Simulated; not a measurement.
# Neighbours in Cs₂PdBr₆, shell by shell

Cs₂PdBr₆ (space group Fm3̄m, No. 225), a = 10.564 Å. This is the relaxed structure, by PBEsol.

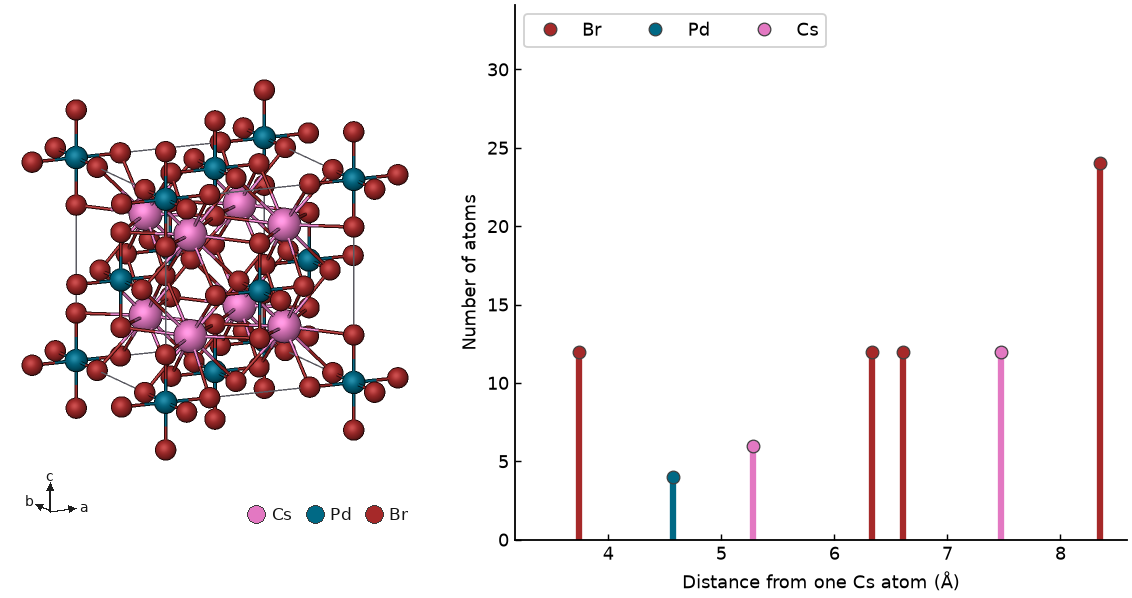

Counting outward from one Cs, the atoms come in shells: 12 Br at 3.74 Å, 4 Pd at 4.57 Å, 6 Cs at 5.28 Å and 12 Br at 6.33 Å. These are the distances at which a pair distribution function of the crystal peaks. The nearest other Cs atoms lie 5.28 Å away, 1.41 times as far as the first shell.

| distance (Å) | element | atoms |
| --- | --- | --- |
| 3.739 | Br | 12 |
| 4.574 | Pd | 4 |
| 5.282 | Cs | 6 |
| 6.334 | Br | 12 |
| 6.606 | Br | 12 |
| 7.470 | Cs | 12 |
| 8.353 | Br | 24 |

The run says nothing on whether this crystal structure is the stable one.

The run (cell relaxation, PBEsol, Cs2PdBr6, 9 atoms, k-mesh 5×5×5, cutoff 420 eV) took 38 s on 1 thread of Arm Neoverse V2, shared host.
